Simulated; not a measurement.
# Preparing SiC (P6_3mc) as a host crystal, part 3 of 3

Aim: the runs on the perfect crystal SiC (P6_3mc) that a defect calculation needs first.

Plane-wave PAW DFT, r2SCAN; single point of the host's primitive cell on a dense mesh; PAW set soft_1 (the session's first sound run).

So far: The starting structure; Primitive cell on a dense mesh; Self-consistent run; Defect free supercell relaxed from its symmetric sites.

### Step 5. Defect free supercell relaxed from displaced atoms

This step: plane-wave PAW DFT, r2SCAN; relaxation of the defect-free supercell from random displacements, a test of the host's stability; PAW set soft_1.

pristine.rattled/input.yaml

```yaml
crystal:
  lattice:
    - [9.3745348521, 0.0, 0.0]
    - [-4.6872674261, 8.1185853306, 0.0]
    - [0.0, 0.0, 15.3344823687]
  atoms:
    - { symbol: Si, position: [0.1111111111, 0.2222222222, 0.8329853991] }
    - { symbol: Si, position: [0.2222222222, 0.1111111111, 0.3329853991] }
    - { symbol: Si, position: [0.2222222222, 0.1111111111, 0.666501017] }
    - { symbol: Si, position: [0.1111111111, 0.2222222222, 0.166501017] }
    - { symbol: Si, position: [0.0, 0.0, 0.4997224787] }
    - { symbol: Si, position: [0.0, 0.0, 0.9997224787] }
    - { symbol: C, position: [0.0, 0.0, 0.8743669375] }
    - { symbol: C, position: [0.0, 0.0, 0.3743669375] }
    - { symbol: C, position: [0.1111111111, 0.2222222222, 0.7079966829] }
    - { symbol: C, position: [0.2222222222, 0.1111111111, 0.2079966829] }
    - { symbol: C, position: [0.2222222222, 0.1111111111, 0.5415284848] }
    - { symbol: C, position: [0.1111111111, 0.2222222222, 0.0415284848] }
    - { symbol: Si, position: [0.1111111111, 0.5555555556, 0.8329853991] }
    - { symbol: Si, position: [0.2222222222, 0.4444444444, 0.3329853991] }
    - { symbol: Si, position: [0.2222222222, 0.4444444444, 0.666501017] }
    - { symbol: Si, position: [0.1111111111, 0.5555555556, 0.166501017] }
    - { symbol: Si, position: [0.0, 0.3333333333, 0.4997224787] }
    - { symbol: Si, position: [0.0, 0.3333333333, 0.9997224787] }
    - { symbol: C, position: [0.0, 0.3333333333, 0.8743669375] }
    - { symbol: C, position: [0.0, 0.3333333333, 0.3743669375] }
    - { symbol: C, position: [0.1111111111, 0.5555555556, 0.7079966829] }
    - { symbol: C, position: [0.2222222222, 0.4444444444, 0.2079966829] }
    - { symbol: C, position: [0.2222222222, 0.4444444444, 0.5415284848] }
    - { symbol: C, position: [0.1111111111, 0.5555555556, 0.0415284848] }
    - { symbol: Si, position: [0.1111111111, 0.8888888889, 0.8329853991] }
    - { symbol: Si, position: [0.2222222222, 0.7777777778, 0.3329853991] }
    - { symbol: Si, position: [0.2222222222, 0.7777777778, 0.666501017] }
    - { symbol: Si, position: [0.1111111111, 0.8888888889, 0.166501017] }
    - { symbol: Si, position: [0.0, 0.6666666667, 0.4997224787] }
    - { symbol: Si, position: [0.0, 0.6666666667, 0.9997224787] }
[... 72 atom lines left out ...]
    - { symbol: C, position: [0.6666666667, 0.6666666667, 0.8743669375] }
    - { symbol: C, position: [0.6666666667, 0.6666666667, 0.3743669375] }
    - { symbol: C, position: [0.7777777778, 0.8888888889, 0.7079966829] }
    - { symbol: C, position: [0.8888888889, 0.7777777778, 0.2079966829] }
    - { symbol: C, position: [0.8888888889, 0.7777777778, 0.5415284848] }
    - { symbol: C, position: [0.7777777778, 0.8888888889, 0.0415284848] }
basis:
  ecutwfc: 500
  xc_grid: 2
hamiltonian:
  xc: r2scan
  pseudopotentials: { kind: paw, paw: { folder: soft_1 } }
kpoints:
  mp_grid: { grid: [1, 1, 1], shift: [0.25, 0.25, 0.25] }
scf:
  occupations: { method: fermi_dirac, width: 0.01 }
  max_iter: 80
output:
  forces: true
relax:
  f_tol: 0.01
  max_steps: 120
  random_displacement: { amplitude: 0.08, seed: 5849 }
checkpoint:
  write: "../pristine.rattled.run"
  compress: false
  write_wavefunctions: false
  write_every: 100000
```

Run with:

```sh
$ dft run input.yaml --threads 4 --pin off --max-ram 15073MiB --backend cpu --events-out ev --progress --plain --runs-dir out
```

Numbers of over 12 decimals in the logs are rounded to 6 here.

What it wrote:

```text
[...]
Crystal: 108 atoms, lattice volume = 1167.076 Å³
Basis set: ecut = 500 eV, 29623 PW (Γ), exchange–correlation on 144×144×240 points (8 copies of the dense FFT grid, shifted against one another)
Bands: 324, of which v1, the nominal top of the filled ones, is band 216 counted from 1 (215 counted from 0)
Symmetry: 1 space group operations
k-points: 1
[...]
SCF iter   1: F=—  HF=-48181.556250 eV  |F-HF|=—  |Δ(HF+E_count)|=         —  Δρ=1.25e-1  dr2=2.32e2  dr2_τ=2.53e1  ethr=3.10e-3  ⟨swp⟩=6.0  Hψ=1493  notcnv=0  defer=58
[...]
SCF iter   8: F=-48126.595344 eV  HF=-48126.595344 eV  |F-HF|=2.66e-7  |Δ(HF+E_count)|=   3.05e-6  Δρ=6.32e-6  dr2=5.71e-7  dr2_τ=7.14e-8  ethr=5.79e-10  ⟨swp⟩=4.0  Hψ=886  notcnv=0
SCF 1 converged in 8 iterations: F = -48126.595344 eV  dr2 = 5.71e-7
[...]
relax step   1: F+E_penalty+E_count = -48126.59534397 eV  Δ(F+E_penalty+E_count) = +0.000e0 eV  max|allowed force component| = 3.145e0 eV/Å  Δτ_max = 0.0000 Å  (8 SCF iters, dr2 threshold 2.50e-6 eV, accepted)
[...]
relax step   2: F+E_penalty+E_count = -48132.59217100 eV  Δ(F+E_penalty+E_count) = -5.997e0 eV  max|allowed force component| = 1.865e0 eV/Å  Δτ_max = 0.1194 Å  (6 SCF iters, dr2 threshold 1.00e-4 eV, accepted)
relax step   3: F+E_penalty+E_count = -48134.66169210 eV  Δ(F+E_penalty+E_count) = -2.070e0 eV  max|allowed force component| = 5.745e-2 eV/Å  Δτ_max = 0.0758 Å  (6 SCF iters, dr2 threshold 1.00e-4 eV, accepted)
relax step   4: F+E_penalty+E_count = -48134.66169229 eV  Δ(F+E_penalty+E_count) = -1.930e-7 eV  max|allowed force component| = 5.747e-2 eV/Å  Δτ_max = 0.0000 Å  (3 SCF iters, accepted)
relax step   5: F+E_penalty+E_count = -48134.65685911 eV  Δ(F+E_penalty+E_count) = +4.833e-3 eV  max|allowed force component| = 7.720e-2 eV/Å  Δτ_max = 0.0141 Å  (6 SCF iters, dr2 threshold 2.06e-7 eV, rejected (line search))
relax step   6: F+E_penalty+E_count = -48134.66338700 eV  Δ(F+E_penalty+E_count) = -1.695e-3 eV  max|allowed force component| = 1.062e-2 eV/Å  Δτ_max = 0.0031 Å  (6 SCF iters, accepted)
SCF iter   1: F=—  HF=-48134.663927 eV  |F-HF|=—  |Δ(HF+E_count)|=         —  Δρ=7.00e-5  dr2=5.35e-5  dr2_τ=5.39e-5  ethr=1.33e-7  ⟨swp⟩=2.0  Hψ=517  notcnv=0  defer=29
[...]
SCF iter   4: F=-48134.663444 eV  HF=-48134.663444 eV  |F-HF|=8.73e-10  |Δ(HF+E_count)|=   1.09e-7  Δρ=1.87e-6  dr2=4.00e-8  dr2_τ=2.93e-9  ethr=2.31e-11  ⟨swp⟩=5.0  Hψ=1004  notcnv=0
SCF 7 converged in 4 iterations: F = -48134.663444 eV  dr2 = 4.00e-8
relax step   7: F+E_penalty+E_count = -48134.66344372 eV  Δ(F+E_penalty+E_count) = -5.672e-5 eV  max|allowed force component| = 2.773e-3 eV/Å  Δτ_max = 0.0007 Å  (4 SCF iters, accepted)
[...]
SCF iter   2: F=-48134.663444 eV  HF=-48134.663444 eV  |F-HF|=3.78e-9  |Δ(HF+E_count)|=   3.13e-9  Δρ=1.02e-6  dr2=1.09e-8  dr2_τ=2.82e-10  ethr=9.25e-12  ⟨swp⟩=3.0  Hψ=744  notcnv=0
SCF 8 converged in 2 iterations: F = -48134.663444 eV  dr2 = 1.09e-8
SCF converged after 2 iterations
Free energy (F): -48134.663444 eV
[...]
Internal energy: -48134.663444 eV  (E = F + TS)
E sigma→0 (E₀):  -48134.663444 eV
Fermi energy:    10.109652 eV
[...]
--- Forces (eV/Å), atoms counted from 1 ---
  atom   1  Si    -0.00020042    -0.00175686    -0.00074211
  atom   2  Si    -0.00118180     0.00148124     0.00002645
  atom   3  Si     0.00078829    -0.00140716    -0.00162839
  atom   4  Si    -0.00142172     0.00058966    -0.00087605
  atom   5  Si     0.00035858    -0.00115370    -0.00116697
  atom   6  Si    -0.00043756    -0.00125973    -0.00068549
  atom   7  C     -0.00018779     0.00032538    -0.00106155
  atom   8  C      0.00037790    -0.00076943    -0.00069009
  atom   9  C      0.00031995     0.00065678    -0.00134595
  atom  10  C      0.00084494    -0.00040267    -0.00075388
  atom  11  C     -0.00026291     0.00087952    -0.00170769
  atom  12  C      0.00043439    -0.00070222    -0.00035390
  atom  13  Si    -0.00004618    -0.00004517    -0.00033827
  atom  14  Si    -0.00095732     0.00105237    -0.00028703
  atom  15  Si     0.00079294    -0.00057205    -0.00218300
  atom  16  Si    -0.00120160     0.00023952    -0.00035178
  atom  17  Si     0.00128619    -0.00026711    -0.00184360
  atom  18  Si    -0.00065138     0.00066879    -0.00047802
  atom  19  C     -0.00009965     0.00051837    -0.00083741
  atom  20  C      0.00124284    -0.00047196    -0.00083985
  atom  21  C     -0.00038965     0.00092451    -0.00167134
  atom  22  C      0.00114237    -0.00031028    -0.00054435
  atom  23  C     -0.00060455     0.00165849    -0.00202728
  atom  24  C     -0.00036920    -0.00009271     0.00001477
  atom  25  Si     0.00065260     0.00037203     0.00026415
  atom  26  Si     0.00078855    -0.00043037    -0.00114550
  atom  27  Si     0.00054115    -0.00074515    -0.00180403
  atom  28  Si    -0.00045808    -0.00028093    -0.00239841
  atom  29  Si    -0.00019641    -0.00008668    -0.00172772
  atom  30  Si     0.00002773     0.00104057    -0.00042726
  atom  31  C     -0.00045144     0.00082431    -0.00097756
  atom  32  C      0.00007580    -0.00073614    -0.00018069
  atom  33  C     -0.00062775     0.00066001    -0.00181091
  atom  34  C      0.00020188    -0.00044328    -0.00014598
  atom  35  C     -0.00071281     0.00022301    -0.00162334
  atom  36  C      0.00069792     0.00010272    -0.00012615
  atom  37  Si     0.00048886    -0.00233422    -0.00131827
  atom  38  Si     0.00027400     0.00086330    -0.00117616
  atom  39  Si    -0.00083488    -0.00121125    -0.00100442
  atom  40  Si    -0.00081922     0.00056332    -0.00097791
[...]
atom  97  Si     0.00020131    -0.00028421     0.00007624
  atom  98  Si    -0.00043926     0.00058615    -0.00087240
  atom  99  Si    -0.00011740    -0.00104758    -0.00145665
  atom 100  Si     0.00037867     0.00110719    -0.00182061
  atom 101  Si     0.00043930    -0.00130536    -0.00171120
  atom 102  Si     0.00078337     0.00160429    -0.00094776
  atom 103  C     -0.00065242     0.00094326    -0.00126046
  atom 104  C     -0.00009448    -0.00131623    -0.00066868
  atom 105  C      0.00022182     0.00112248    -0.00166579
  atom 106  C      0.00003205    -0.00063272    -0.00030949
  atom 107  C     -0.00063607     0.00051341    -0.00226408
  atom 108  C      0.00036108    -0.00016122    -0.00105392
  max |Σ_I F_I| component: 1.06e-1 eV/Å
--- Relaxed structure (7 steps of the walk, 6 accepted, 0 SCFs on fresh bases) ---
  F+E_penalty+E_count = -48134.66344372 eV   max|allowed force component| = 2.773e-3 eV/Å
  atoms:
    - { symbol: Si, position: [0.111754, 0.221652, 0.832685] }
    - { symbol: Si, position: [0.222008, 0.111397, 0.332681] }
    - { symbol: Si, position: [0.222474, 0.110940, 0.666211] }
    - { symbol: Si, position: [0.111293, 0.222114, 0.166199] }
    - { symbol: Si, position: [-0.000120, 0.000270, 0.499461] }
    - { symbol: Si, position: [0.000622, -0.000476, 0.999453] }
    - { symbol: C, position: [0.000854, -0.000775, 0.874183] }
    - { symbol: C, position: [-0.000413, 0.000510, 0.374185] }
    - { symbol: C, position: [0.111553, 0.221834, 0.707821] }
    - { symbol: C, position: [0.222195, 0.111206, 0.207812] }
    - { symbol: C, position: [0.222284, 0.111213, 0.541343] }
    - { symbol: C, position: [0.111575, 0.221931, 0.041330] }
    - { symbol: Si, position: [0.111752, 0.554977, 0.832684] }
    - { symbol: Si, position: [0.222004, 0.444726, 0.332682] }
    - { symbol: Si, position: [0.222470, 0.444265, 0.666211] }
    - { symbol: Si, position: [0.111291, 0.555447, 0.166196] }
    - { symbol: Si, position: [-0.000130, 0.333594, 0.499462] }
    - { symbol: Si, position: [0.000620, 0.332846, 0.999452] }
    - { symbol: C, position: [0.000856, 0.332556, 0.874183] }
    - { symbol: C, position: [-0.000423, 0.333838, 0.374186] }
    - { symbol: C, position: [0.111557, 0.555164, 0.707821] }
    - { symbol: C, position: [0.222192, 0.444536, 0.207811] }
    - { symbol: C, position: [0.222280, 0.444537, 0.541344] }
    - { symbol: C, position: [0.111572, 0.555255, 0.041328] }
    - { symbol: Si, position: [0.111744, 0.888309, 0.832683] }
    - { symbol: Si, position: [0.222004, 0.778071, 0.332684] }
    - { symbol: Si, position: [0.222469, 0.777600, 0.666210] }
    - { symbol: Si, position: [0.111291, 0.888784, 0.166202] }
    - { symbol: Si, position: [-0.000123, 0.666927, 0.499463] }
    - { symbol: Si, position: [0.000618, 0.666179, 0.999451] }
    - { symbol: C, position: [0.000855, 0.665884, 0.874182] }
    - { symbol: C, position: [-0.000413, 0.667177, 0.374185] }
    - { symbol: C, position: [0.111558, 0.888502, 0.707821] }
    - { symbol: C, position: [0.222193, 0.777871, 0.207811] }
    - { symbol: C, position: [0.222286, 0.777882, 0.541342] }
    - { symbol: C, position: [0.111566, 0.888591, 0.041330] }
    - { symbol: Si, position: [0.445087, 0.221655, 0.832686] }
    - { symbol: Si, position: [0.555337, 0.111401, 0.332685] }
    - { symbol: Si, position: [0.555809, 0.110934, 0.666208] }
    - { symbol: Si, position: [0.444624, 0.222114, 0.166198] }
    - { symbol: Si, position: [0.333213, 0.000271, 0.499459] }
    - { symbol: Si, position: [0.333954, -0.000479, 0.999454] }
    - { symbol: C, position: [0.334183, -0.000777, 0.874182] }
    - { symbol: C, position: [0.332922, 0.000514, 0.374185] }
    - { symbol: C, position: [0.444897, 0.221837, 0.707822] }
    - { symbol: C, position: [0.555521, 0.111204, 0.207814] }
    - { symbol: C, position: [0.555616, 0.111213, 0.541341] }
    - { symbol: C, position: [0.444903, 0.221929, 0.041329] }
    - { symbol: Si, position: [0.445084, 0.554977, 0.832687] }
    - { symbol: Si, position: [0.555346, 0.444734, 0.332678] }
    - { symbol: Si, position: [0.555809, 0.444265, 0.666209] }
    - { symbol: Si, position: [0.444622, 0.555446, 0.166197] }
    - { symbol: Si, position: [0.333216, 0.333601, 0.499461] }
    - { symbol: Si, position: [0.333957, 0.332852, 0.999450] }
    - { symbol: C, position: [0.334189, 0.332557, 0.874182] }
    - { symbol: C, position: [0.332920, 0.333840, 0.374184] }
    - { symbol: C, position: [0.444892, 0.555164, 0.707821] }
    - { symbol: C, position: [0.555528, 0.444538, 0.207808] }
    - { symbol: C, position: [0.555618, 0.444541, 0.541344] }
    - { symbol: C, position: [0.444905, 0.555261, 0.041328] }
    - { symbol: Si, position: [0.445078, 0.888309, 0.832684] }
    - { symbol: Si, position: [0.555335, 0.778067, 0.332683] }
    - { symbol: Si, position: [0.555802, 0.777599, 0.666209] }
    - { symbol: Si, position: [0.444618, 0.888777, 0.166200] }
    - { symbol: Si, position: [0.333206, 0.666931, 0.499462] }
    - { symbol: Si, position: [0.333952, 0.666174, 0.999452] }
    - { symbol: C, position: [0.334185, 0.665881, 0.874184] }
    - { symbol: C, position: [0.332914, 0.667173, 0.374185] }
    - { symbol: C, position: [0.444886, 0.888497, 0.707819] }
    - { symbol: C, position: [0.555527, 0.777872, 0.207812] }
    - { symbol: C, position: [0.555613, 0.777880, 0.541340] }
    - { symbol: C, position: [0.444905, 0.888592, 0.041329] }
    - { symbol: Si, position: [0.778424, 0.221658, 0.832685] }
    - { symbol: Si, position: [0.888666, 0.111394, 0.332685] }
    - { symbol: Si, position: [0.889136, 0.110932, 0.666208] }
    - { symbol: Si, position: [0.777949, 0.222109, 0.166201] }
    - { symbol: Si, position: [0.666539, 0.000268, 0.499460] }
    - { symbol: Si, position: [0.667284, -0.000480, 0.999452] }
    - { symbol: C, position: [0.667518, -0.000776, 0.874181] }
    - { symbol: C, position: [0.666247, 0.000508, 0.374186] }
    - { symbol: C, position: [0.778222, 0.221830, 0.707820] }
    - { symbol: C, position: [0.888865, 0.111209, 0.207815] }
    - { symbol: C, position: [0.888946, 0.111208, 0.541341] }
    - { symbol: C, position: [0.778237, 0.221928, 0.041332] }
    - { symbol: Si, position: [0.778418, 0.554977, 0.832686] }
    - { symbol: Si, position: [0.888671, 0.444735, 0.332683] }
    - { symbol: Si, position: [0.889138, 0.444257, 0.666210] }
    - { symbol: Si, position: [0.777958, 0.555452, 0.166197] }
    - { symbol: Si, position: [0.666545, 0.333595, 0.499461] }
    - { symbol: Si, position: [0.667288, 0.332853, 0.999453] }
    - { symbol: C, position: [0.667518, 0.332555, 0.874184] }
    - { symbol: C, position: [0.666255, 0.333847, 0.374187] }
    - { symbol: C, position: [0.778222, 0.555158, 0.707821] }
    - { symbol: C, position: [0.888860, 0.444539, 0.207811] }
    - { symbol: C, position: [0.888945, 0.444533, 0.541344] }
    - { symbol: C, position: [0.778235, 0.555258, 0.041328] }
    - { symbol: Si, position: [0.778414, 0.888313, 0.832683] }
    - { symbol: Si, position: [0.888674, 0.778067, 0.332684] }
    - { symbol: Si, position: [0.889140, 0.777599, 0.666211] }
    - { symbol: Si, position: [0.777952, 0.888780, 0.166203] }
    - { symbol: Si, position: [0.666546, 0.666938, 0.499462] }
    - { symbol: Si, position: [0.667282, 0.666181, 0.999453] }
    - { symbol: C, position: [0.667523, 0.665886, 0.874185] }
    - { symbol: C, position: [0.666257, 0.667181, 0.374184] }
    - { symbol: C, position: [0.778219, 0.888496, 0.707820] }
    - { symbol: C, position: [0.888863, 0.777874, 0.207812] }
    - { symbol: C, position: [0.888954, 0.777879, 0.541345] }
    - { symbol: C, position: [0.778234, 0.888594, 0.041333] }
```

Elapsed: 2.3 min, on 4 threads of Arm Neoverse V2, shared host; peak memory 2.8 GiB; 9 min of CPU time.

Relaxation path:

```
step  energy less that of the first step (eV)  largest force component (eV/Å)
   1                                   0.0000                          3.1450
   2                                  -5.9968                          1.8648
   3                                  -8.0663                          0.0575
   4                                  -8.0663                          0.0575
   5                                  -8.0615                          0.0772
   6                                  -8.0680                          0.0106
   7                                  -8.0681                          0.0028
```

Relaxation step 5 was tried and not accepted.

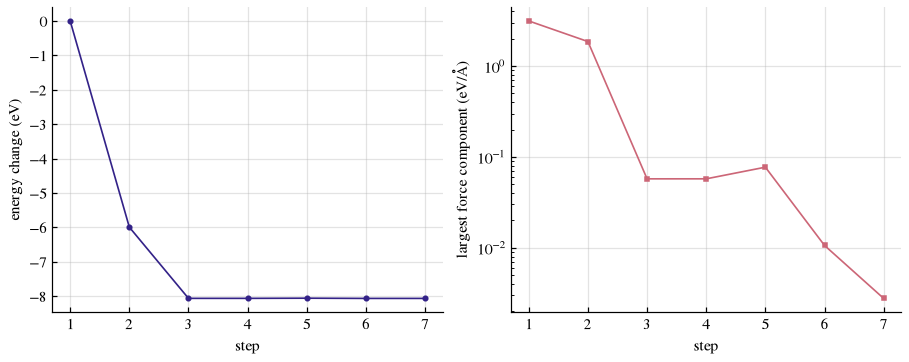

Energy and largest force along the relaxation.

The atoms that moved most (Å, from the sites as typed, ahead of the random displacement, the mean shift of all atoms taken out):

```
atom      dx      dy     dz  length
 C20  -0.009   0.005  0.001   0.010
 C80  -0.009   0.005  0.001   0.010
 C44  -0.009   0.005  0.001   0.010
 C68  -0.009   0.005  0.001   0.010
 C67   0.009  -0.005  0.001   0.010
 C92  -0.009   0.005  0.001   0.010
 C31   0.009  -0.005  0.001   0.010
C103   0.009  -0.005  0.001   0.010
```

The relaxation ends 75 meV an atom lower than the displaced start, with a largest force component of 0.0028 eV/Å.

### Step 6. Outcome

```
supercell relaxed in its symmetry less the displaced and relaxed one : 0.000 eV
energy an atom at one point at (¼, ¼, ¼) less that on the dense mesh : -0.040 eV
```

In words: Step 5: The energy fell by 8.068 eV from the randomly displaced start; against the sites as typed, C20 ends farthest off, by 0.01 Å, once the mean shift is taken out. The displaced cell ends within 0.01 eV of the symmetric one relaxed in its symmetry, so no lower structure shows in this supercell. All at zero temperature.

[Logs are printed without paths, hosts, clocks, repeated set-up lines and the standing remarks that a program may print on its own settings, such as how far it seeks lower states.]

[Hosts, paths, dates, database ids (printed as entryN), source tags and the programs' standing remarks are cut or masked in the printed files.]

[Runs of the host that timed out are not shown.]

[For some hosts the program warned that the k-mesh of the response run may be too coarse for force constants and the static dielectric constant; such warnings are not always shown.]
